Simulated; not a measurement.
# Magnons of MnSe

MnSe in the cubic space group Fm3̄m, a = 5.440 Å. Magnons computed with PBEsol with a Hubbard term (U − J = 4.0 eV on Mn, a chosen value on which the result depends), from exchange couplings between the atomic moments.

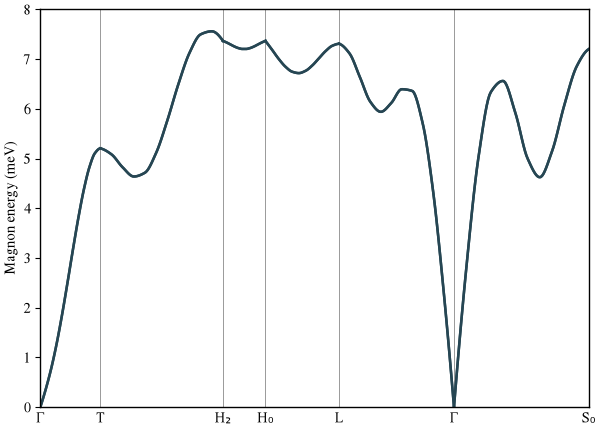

The order computed is antiferromagnetic, with moments of 4.46 μB on Mn. Of the magnetic orders that were compared for this material it has the lowest energy; the real crystal may still order differently. Two branches, one for each magnetic atom of the cell and coinciding, reach up to 7.6 meV, between H₂ and T, about 9 % of the way from H₂. From Γ towards T the energy starts out roughly in proportion to the wavevector, as it should in an antiferromagnet. The path runs in the Brillouin zone of the magnetic cell, which is smaller than that of the crystal. Spin–orbit coupling, which would open a small gap at Γ, is left out.

Cost of the run (SCF, exchange couplings and bands, from a saved state, PBEsol+U, spin-polarised, MnSe, 4 atoms, k-mesh 10×10×5, cutoff 420 eV): 2.5 min of wall time on 4 threads of Intel Xeon 6975P-C (Granite Rapids), shared host. The earlier runs whose files it reads are not counted.
